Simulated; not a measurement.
# How little is enough? Convergence of the optics of Te2Mo (model structure)

Numerical settings are varied one series at a time, to find where the response of Te2Mo (model structure) stops changing and what that costs.

Program: an electronic-structure code. Level of theory: DFT, PBE, plane-wave PAW, default files, scalar-relativistic, independent-particle optical response without local fields. Results are calculated unless marked as measured.

In doubt: the program warns that the response may not be converged on this k-mesh (in some of the runs), which bears on dielectric and field responses.

## (1) Set-up

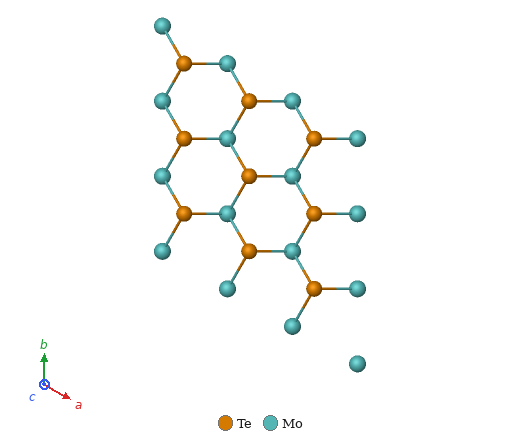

The cell as given, from above (tellurium orange, molybdenum teal). 3×3×1 cells are drawn. Bonds to atoms that aren't drawn are left out. Some periodic images of atoms are drawn too.

The cell holds 3 atoms: 2 Te and 1 Mo. Cell: a = 3.594 Å, b = 3.594 Å, c = 30.959 Å, α = 90.0°, β = 90.0°, γ = 120.0°. All Se replaced by Te in a single layer of MoSe2. Vacuum lies along c. The height across the vacuum is the one that the program set for its solve, not the one typed.

Structure file:

```cif
data_structure
_symmetry_space_group_name_H-M 'P 1'
_symmetry_Int_Tables_number 1
_cell_length_a 3.5942
_cell_length_b 3.5942
_cell_length_c 30.9593
_cell_angle_alpha 90.000
_cell_angle_beta 90.000
_cell_angle_gamma 120.000
_cell_volume 346.35
loop_
_atom_site_label
_atom_site_type_symbol
_atom_site_fract_x
_atom_site_fract_y
_atom_site_fract_z
_atom_site_occupancy
Te1 Te 0.33333 0.66667 0.36964 1
Te2 Te 0.33333 0.66667 0.25401 1
Mo3 Mo 0.00000 0.00000 0.31185 1
```

## (2) Relaxation

Spectra hang on bond lengths, so the cell is first brought to its minimum.

Input file input.yaml:

```yaml
crystal:
  lattice:
    - [3.59416559, 0.0, 0.0]
    - [-1.79708279, 3.1126387, 0.0]
    - [0.0, 0.0, 19.30763106]
  atoms:
    - { symbol: Te, position: [0.33333333, 0.66666667, 0.59269986] }
    - { symbol: Te, position: [0.33333333, 0.66666667, 0.40730014] }
    - { symbol: Mo, position: [0.0, 0.0, 0.50004769] }
  periodic: [true, true, false]
kpoints:
  mp_grid: { grid: [7, 7, 1] }
scf:
  occupations: { method: fermi_dirac, width: 0.05 }
hamiltonian:
  xc: pbe
  pseudopotentials: { kind: paw }
output:
  forces: true
  stress: true
relax:
  f_tol: 0.02
  max_steps: 50
  cell: {}
```

Run with:

```sh
> dft run input.yaml --threads 4 --pin off --max-ram 8192MiB --backend cpu --events-out ev --progress --plain --runs-dir out
```

Numbers of over 12 decimals in the logs are rounded to 6 here.

The log of the run:

```text
[...]
F+E_penalty+E_count = -18916.72902803 eV   max|allowed force component| = 1.252e-3 eV/Å   (the final SCF, on the basis selected at the relaxed cell)
  cell:  # Å, volume = 338.8169 Å³
    - [3.554855, -2.855178281669757e-9, 0]
    - [-1.777428, 3.078595, 0]
    - [0, 0, 30.959259]
  atoms:
    - { symbol: Te, position: [0.333333, 0.666667, 0.370231] }
    - { symbol: Te, position: [0.333333, 0.666667, 0.253436] }
    - { symbol: Mo, position: [3.7025834042549356e-17, 4.52245736084286e-17, 0.311832] }
[key lines of the parts left out:]
SCF converged after 7 iterations
Free energy (F): -18916.729028 eV
Fermi energy:    -4.319060 eV
P = ½ c Tr σ = 0.0074 N/m
```

Wall time 7.7 s (4 threads of Arm Neoverse V2, shared host); peak memory 0.6 GiB; 28 s of CPU time.

The relaxation ends with a largest force component of 0.0013 eV/Å.

## (3) Ground state and bands

First the ground state: is it a metal or has it a gap?

Input file input.yaml:

```yaml
crystal:
  lattice:
    - [3.5548554621, -2.9e-09, 0.0]
    - [-1.7774277286, 3.0785951384, 0.0]
    - [0.0, 0.0, 18.62]
  atoms:
    - { symbol: Te, position: [0.3333333333, 0.6666666667, 0.5970966826] }
    - { symbol: Te, position: [0.3333333333, 0.6666666667, 0.4029033174] }
    - { symbol: Mo, position: [0.0, 0.0, 0.4999967597] }
kpoints:
  mp_grid: { grid: [7, 7, 1] }
  band_path:
    path:
      - [0.0, 0.0, 0.0]
      - [0.5, 0.0, 0.0]
      - [0.33333333, 0.33333333, 0.0]
      - [0.0, 0.0, 0.0]
    npoints: 16
scf:
  occupations: { method: fermi_dirac, width: 0.05 }
  n_extra_bands: 7
hamiltonian:
  xc: pbe
  pseudopotentials: { kind: paw }
output:
  forces: true
  stress: true
  populations: true
  write_bands: true
```

The log of the run:

```text
[...]
Crystal: 3 atoms, lattice volume = 203.777 Å³
Basis set: ecut = 420 eV, 3957 PW (Γ), exchange–correlation on 48×48×250 points (8 copies of the dense FFT grid, shifted against one another)
Bands: 30, of which v1, the nominal top of the filled ones, is band 23 counted from 1 (22 counted from 0)
[...]
k-points: 8 of 49 (time reversal used)
[...]
SCF 1 converged in 7 iterations: F = -18916.729018 eV  dr2 = 2.59e-8
[...]
SCF converged after 7 iterations
Free energy (F): -18916.729018 eV
[...]
Fermi energy:    2.002244 eV
[...]
```

It took 3.3 s on 4 threads; peak memory 0.54 GiB; 12 s of CPU time.

There is a gap, 1.08 eV on the path, so no carriers' term is needed.

## (4) Spectrum

With the density converged, the vertical transitions are summed over the zone.

input.yaml, the sections that differ from step 3:

```yaml
kpoints:
  mp_grid: { grid: [7, 7, 1] }
scf:
  occupations: { method: fixed }
output:
  optics:
    e_range: [0, 15]
    de: 0.05
    sigma: 0.15
    nscf_kmesh: { grid: [18, 18, 1] }
    bands: { spectra_wanted_up_to: 15 }
# crystal, hamiltonian: as in step 3
```

The log of the run:

```text
[...]
Crystal: 3 atoms, lattice volume = 203.777 Å³
Basis set: ecut = 420 eV, 3957 PW (Γ)
Bands: 28, of which v1, the nominal top of the filled ones, is band 23 counted from 1 (22 counted from 0)
[...]
k-points: 8 of 49 (time reversal used)
[...]
SCF 1 converged in 10 iterations: F = -18916.729089 eV  dr2 = 3.27e-12
[...]
SCF converged after 10 iterations
Free energy (F): -18916.729089 eV
[...]
Fermi energy:    1.307612 eV
[...]
(head of the table of spectra)
# eps_inf(xx yy zz) = 8.413148 8.413148 4.469531
# eps_inf_bands = all
# eps_inf_summed_bands(xx yy zz) = 8.369789 8.369789 4.428889
# eps_inf_completed(xx yy zz) = 8.413148 8.413148 4.469531
# k_sum = mesh_cells
# eps2_relative_error = 0.0006
# eps_inf_relative_error = 0.0037
# f_sum_n_eff(xx yy zz) = 26.796577 26.796577 27.064663 of n_electrons = 46.000000
# f_sum_n_eff_momentum_only(xx yy zz) = 18.721488 18.721488 18.866971
# n_bands = 71
# n_bands_set_by = photon_energy
# valid_up_to_ev = 21.035718
# evaluated_top_ev = 84.550000
# all_electron_strengths = true
# band_completion = completed
# lanczos_steps = 9
# wanted_up_to_ev = 15.000000
# change_inside_cells = 0.0016 (estimated)
```

Run time: 38 s. Hardware: 4 threads; peak memory 1.3 GiB; 2.4 min of CPU time.

The absorbance of the free sheet, E ∥ x or y has structure finer than the step of the table below, so its rows give means over 1 eV, whole bins alone (the curve runs from 0 to 15 eV). Peaks (eV: height): 1.8: 16.1, 2.9: 22.0, 4.9: 22.9, 8.4: 20.9.

Absorbance of the free sheet, E ∥ x or y against photon energy; means over each step:

```tsv
photon energy (eV)	absorbance of the free sheet, E ∥ x or y (%)
1	1.93
2	11.3
3	19.3
4	16.9
5	16.2
6	6.31
7	6.66
8	14.4
9	15.6
10	9.90
11	8.26
12	7.29
13	6.32
14	4.89
```

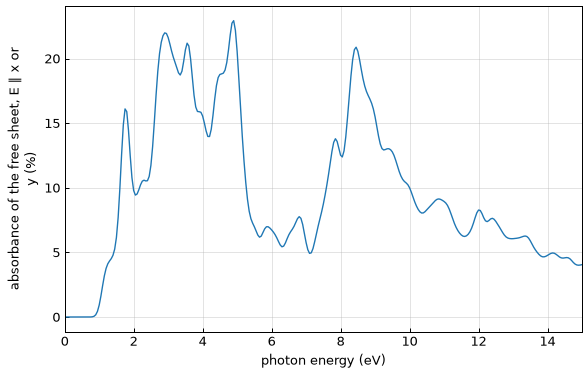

Absorbance of the free sheet, E ∥ x or y against photon energy.

## (5) K-mesh of the sum at mesh points

A plain sum over mesh points converges slowly, because sharp features of the joint density of states are sampled at few places.

input.yaml, as its differences from that of step 4:

```diff
@@ -21,3 +21,4 @@
     sigma: 0.15
-    nscf_kmesh: { grid: [18, 18, 1] }
+    nscf_kmesh: { grid: [7, 7, 1] }
+    kdotp_interpolation: "off"
     bands: { spectra_wanted_up_to: 15 }
```

The other runs of the series differ from it in this setting alone.

```tsv
k-mesh of the sum at mesh points	static polarisability along x (Å)	against the last (%)	curve against the last (%)	time	memory (GiB)
7×7×1	10.86	-1.14	23.8	6.3 s	0.61
9×9×1	11.04	+0.50	20.6	8.3 s	0.63
13×13×1	10.98	-0.06	8.8	13 s	0.67
18×18×1	10.98	+0.00	4.8	21 s	0.87
23×23×1	10.98	+0.00	2.9	32 s	1.1
31×31×1	10.98	+0.00	0.0	53 s	1.6
```

The curve's departure is the area between Im ε of a run and of the last, over the area under the last, as far as both reach. Times are for 4 threads of Arm Neoverse V2, shared host.

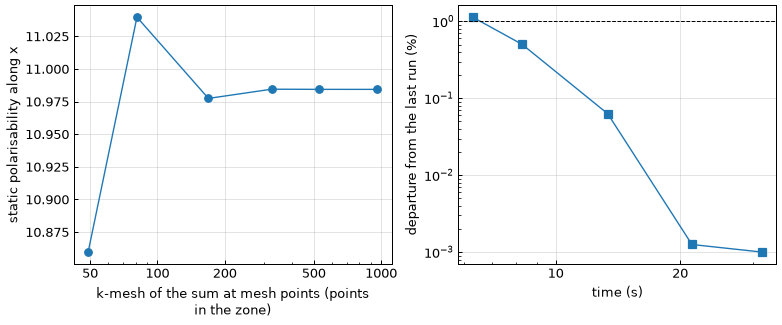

The result against the k-mesh of the sum at mesh points, and its departure from the last run against time; the dashed line marks 1 %.

The absorbance of the free sheet has structure finer than the step of the table below, so its rows give means over 1 eV, whole bins alone (the curve runs from 0 to 15 eV). Peaks (eV: height): 7×7×1 2.6: 22.2, 3.5: 27.9, 4.2: 20.7, 4.8: 23.3, 8.6: 23.6, 9.0: 19.8, 10.4: 18.1; 18×18×1 1.8: 16.1, 3.1: 21.8, 3.5: 22.5, 4.9: 23.2, 8.6: 21.3, 11.1: 10.9, 12.4: 8.76; 31×31×1 1.8: 16.1, 2.9: 21.8, 4.9: 23.0, 8.4: 20.8.

The runs together. Table of absorbance of the free sheet by photon energy; means over each step:

```tsv
photon energy (eV)	7×7×1 (%)	18×18×1 (%)	31×31×1 (%)
1	1.81	1.92	1.93
2	11.7	11.3	11.3
3	18.9	19.2	19.4
4	16.8	17.0	16.9
5	16.6	16.0	16.2
6	5.78	6.38	6.33
7	6.46	6.72	6.65
8	13.8	14.2	14.4
9	15.1	15.6	15.6
10	11.0	9.84	9.92
11	8.20	8.56	8.18
12	7.49	7.22	7.36
13	5.79	6.24	6.32
14	4.06	4.80	4.91
```

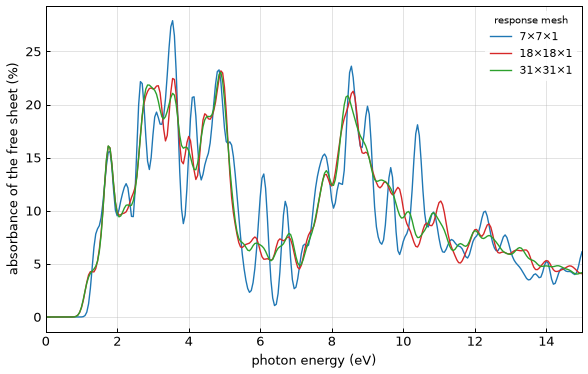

Absorbance of the free sheet against photon energy.

From 9×9×1 on, the result stays within 1 % of the last run, at 16 % of its time. The whole curve is within 5 % from 18×18×1 on.

## (6) K-mesh with k·p interpolation

Interpolation inside the mesh's cells should converge on much coarser meshes.

input.yaml, as its differences from that of step 5:

```diff
@@ -21,4 +21,3 @@
     sigma: 0.15
-    nscf_kmesh: { grid: [7, 7, 1] }
-    kdotp_interpolation: "off"
+    nscf_kmesh: { grid: [9, 9, 1] }
     bands: { spectra_wanted_up_to: 15 }
```

The other runs of the series differ from it in this setting alone.

```tsv
k-mesh with k·p interpolation	static polarisability along x (Å)	against the last (%)	main peak (eV)	curve against the last (%)	time	memory (GiB)
9×9×1	10.99	+0.02	4.89	0.1	19 s	1
15×15×1	10.98	+0.01	4.89	0.1	29 s	1.3
18×18×1	10.98	+0.01	4.89	0.1	38 s	1.3
27×27×1	10.98	+0.00	4.89	0.0	59 s	1.8
```

Times are for 4 threads of Arm Neoverse V2, shared host.

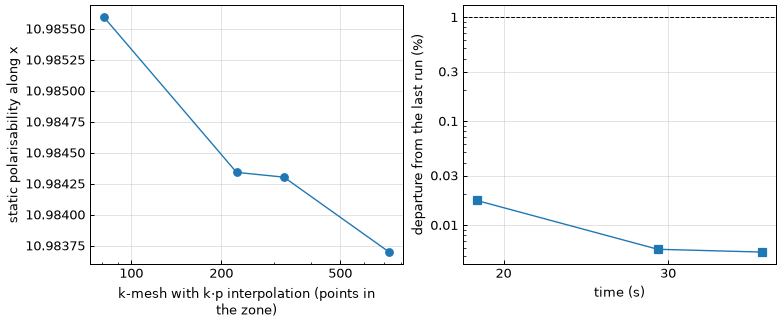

The result against the k-mesh with k·p interpolation, and its departure from the last run against time; the dashed line marks 1 %.

The absorbance of the free sheet has structure finer than the step of the table below, so its rows give means over 1 eV, whole bins alone (the curve runs from 0 to 15 eV). Peaks (eV: height): 9×9×1 = 18×18×1 1.8: 16.1, 2.9: 22.0, 4.9: 22.9, 8.4: 20.9; 27×27×1 1.8: 16.1, 2.9: 22.0, 4.9: 22.9, 8.4: 20.9.

The runs together. Table of absorbance of the free sheet by photon energy; means over each step:

```tsv
photon energy (eV)	9×9×1 = 18×18×1 (%)	27×27×1 (%)
1	1.93	1.93
2	11.3	11.3
3	19.3	19.3
4	16.9	16.9
5	16.2	16.2
6	6.31	6.32
7	6.66	6.66
8	14.4	14.4
9	15.6	15.6
10	9.90	9.90
11	8.26	8.25
12	7.29	7.29
13	6.32	6.32
14	4.89	4.90
```

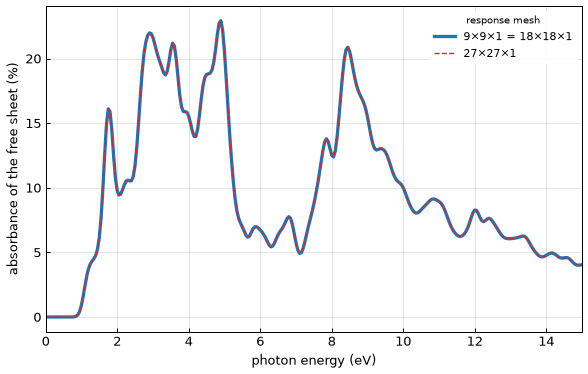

Absorbance of the free sheet, plotted against photon energy.

Even the cheapest run, 9×9×1, lies within 1 % of the last. The whole curve is within 5 % from 9×9×1 on.

## (7) Number of bands

Each empty band adds transitions at higher energy and a little to the static response.

input.yaml, as its differences from that of step 6:

```diff
@@ -21,3 +21,3 @@
     sigma: 0.15
-    nscf_kmesh: { grid: [9, 9, 1] }
-    bands: { spectra_wanted_up_to: 15 }
+    nscf_kmesh: { grid: [18, 18, 1] }
+    bands: { spectra_wanted_up_to: 6 }
```

The other runs of the series differ from it in this setting alone.

```tsv
number of bands	polarisability from the summed bands alone (angstrom)	against the last (%)	main peak (eV)	time	memory (GiB)
37 bands	10.77	-1.96	4.89	25 s	1
50 bands	10.88	-0.88	4.89	29 s	1.2
71 bands	10.92	-0.55	4.89	38 s	1.3
123 bands	10.96	-0.16	4.89	61 s	1.4
207 bands	10.98	+0.00	4.89	2.1 min	2
```

Times are for 4 threads of Arm Neoverse V2, shared host.

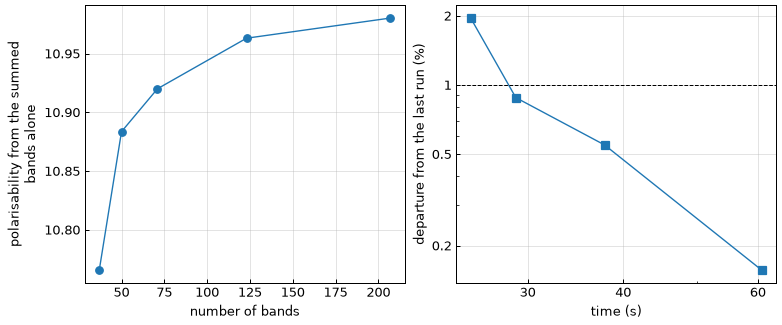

The result against the number of bands, and its departure from the last run against time; the dashed line marks 1 %.

The absorbance of the free sheet, 37 bands = 71 bands = 207 bands has structure finer than the step of the table below, so its rows give means over 0.25 eV, whole bins alone (the curve runs from 0 to 6 eV). Peaks (eV: height): 1.750: 16.1, 2.900: 22.0, 4.900: 22.9.

The runs together. Table of absorbance of the free sheet, 37 bands = 71 bands = 207 bands by photon energy; means over each step:

```tsv
photon energy (eV)	absorbance of the free sheet, 37 bands = 71 bands = 207 bands (%)
0.50	0
0.75	0.0203
1.00	1.15
1.25	3.96
1.50	6.88
1.75	14.5
2.00	10.5
2.25	10.3
2.50	12.4
2.75	19.8
3.00	21.4
3.25	19.4
3.50	20.3
3.75	17.6
4.00	15.3
4.25	15.1
4.50	18.5
4.75	20.8
5.00	19.9
5.25	10.8
5.50	6.99
5.75	6.57
```

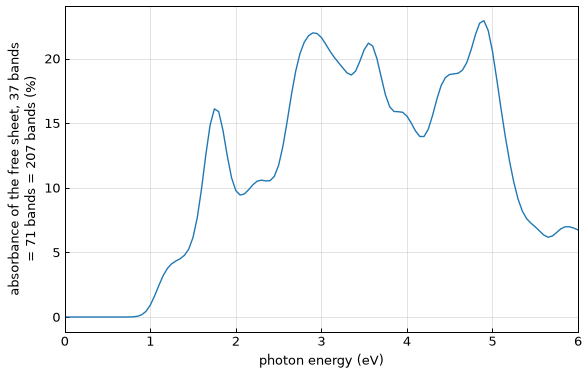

Absorbance of the free sheet, 37 bands = 71 bands = 207 bands, plotted against photon energy.

From 50 bands on, the result stays within 1 % of the last run, at 23 % of its time. With the program's estimate for the higher bands added, the runs give 10.98 to 10.99, so the estimate removes most of this error.

## (8) Basis size

The basis has to describe filled and empty states alike.

input.yaml, as its differences from that of step 7:

```diff
@@ -16,2 +16,4 @@
   pseudopotentials: { kind: paw }
+basis:
+  ecutwfc: 230.0
 output:
@@ -22,2 +24,2 @@
     nscf_kmesh: { grid: [18, 18, 1] }
-    bands: { spectra_wanted_up_to: 6 }
+    bands: { spectra_wanted_up_to: 15 }
```

The other runs of the series differ from it in this setting alone.

```tsv
basis size	static polarisability along x (Å)	against the last (%)	main peak (eV)	curve against the last (%)	time	memory (GiB)
230 eV	10.84	-1.28	4.88	2.5	20 s	0.93
290 eV	10.96	-0.20	4.89	0.5	25 s	1
360 eV	10.98	-0.00	4.89	0.0	31 s	1.1
420 eV	10.98	-0.00	4.89	0.1	38 s	1.3
520 eV	10.98	-0.00	4.89	0.0	49 s	1.3
670 eV	10.98	+0.00	4.89	0.0	74 s	1.6
```

Times are for 4 threads of Arm Neoverse V2, shared host.

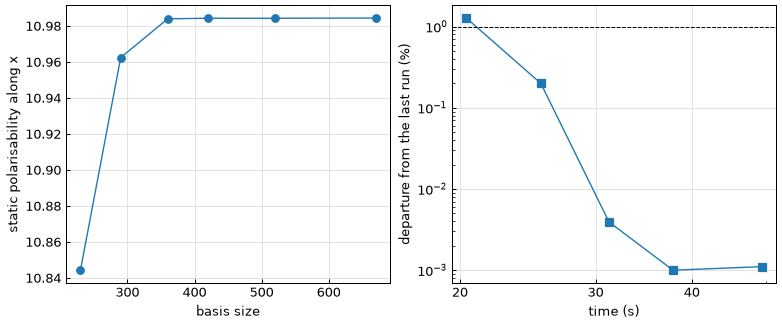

The result against the basis size, and its departure from the last run against time; the dashed line marks 1 %.

From 290 eV on, the result stays within 1 % of the last run, at 34 % of its time. The whole curve is within 5 % from 230 eV on.

## (9) K-mesh of the static perturbation run

This series holds local fields and the functional's kernel, unlike the sums above. Perturbation theory needs no empty bands, but the field response converges with the mesh more slowly than the energy.

Input file input.yaml:

```yaml
crystal:
  lattice:
    - [3.5548554621, -2.9e-09, 0.0]
    - [-1.7774277286, 3.0785951384, 0.0]
    - [0.0, 0.0, 18.62]
  atoms:
    - { symbol: Te, position: [0.3333333333, 0.6666666667, 0.5970966826] }
    - { symbol: Te, position: [0.3333333333, 0.6666666667, 0.4029033174] }
    - { symbol: Mo, position: [0.0, 0.0, 0.4999967597] }
  periodic: [true, true, false]
kpoints:
  mp_grid: { grid: [5, 5, 1] }
scf:
  occupations: { method: fixed }
hamiltonian:
  xc: pbe
  pseudopotentials: { kind: paw }
dielectric:
  field_mesh: kpoints
```

The other runs of the series differ from it in this setting alone.

```tsv
k-mesh of the static perturbation run	static polarisability along x (Å)	against the last (%)	time	memory (GiB)
5×5×1	9.596	-7.94	13 s	0.83
7×7×1	10.12	-2.87	21 s	1
9×9×1	10.34	-0.78	33 s	1.3
12×12×1	10.42	+0.00	55 s	1.8
```

Times are for 4 threads of Arm Neoverse V2, shared host.

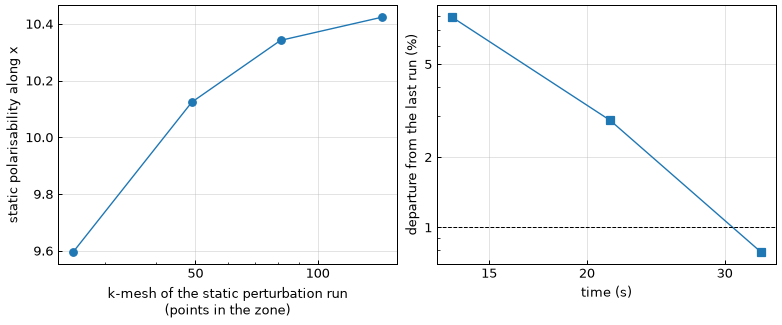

The result against the k-mesh of the static perturbation run, and its departure from the last run against time; the dashed line marks 1 %.

From 9×9×1 on, the result stays within 1 % of the last run, at 60 % of its time.

## (10) Summary of results

| Property | Result |
| --- | --- |
| k-mesh of the sum at mesh points | 9×9×1 (11.04 Å, 8.3 s) |
| k-mesh with k·p interpolation | 9×9×1 (10.99 Å, 19 s) |
| number of bands | 50 bands (10.88 angstrom, 29 s) |
| basis size | 290 eV (10.96 Å, 25 s) |
| k-mesh of the static perturbation run | 9×9×1 (10.34 Å, 33 s) |

In words: Settings that hold the static response within 1 %: k-mesh of the static perturbation run: 9×9×1; number of bands (summed bands alone): 50 bands; basis size: 290 eV; k-mesh of the sum at mesh points: 9×9×1; k-mesh with k·p interpolation: 9×9×1. The static response is most sensitive to the k-mesh of the static perturbation run, where the cheapest run is off by 7.9 %. For the whole curve within 5 %: k-mesh of the sum at mesh points: 18×18×1; k-mesh with k·p interpolation: 9×9×1; basis size: 230 eV. Converging each setting alone doesn't prove that they hold together. Convergence concerns the numerics only. In the base spectrum excitons and phonon-assisted transitions are missing, and so are local fields; PBE gaps are as a rule too small, which pulls the onset down and the polarisability up. In the base run ε includes the program's bounded estimate of what the bands above those summed add. Spin-orbit coupling is left out although heavy atoms are present. In the base run the cell is 18.6 Å high, and the in-plane polarisability is (ε − 1) times that height over 4π; a run in another cell uses its own height.

[Logs are printed without paths, hosts, clocks, repeated set-up lines and the standing remarks that a program may print on its own settings, such as how far it seeks lower states.]

[Hosts, paths, dates, database ids (printed as entryN), source tags and the programs' standing remarks are cut or masked in the printed files.]
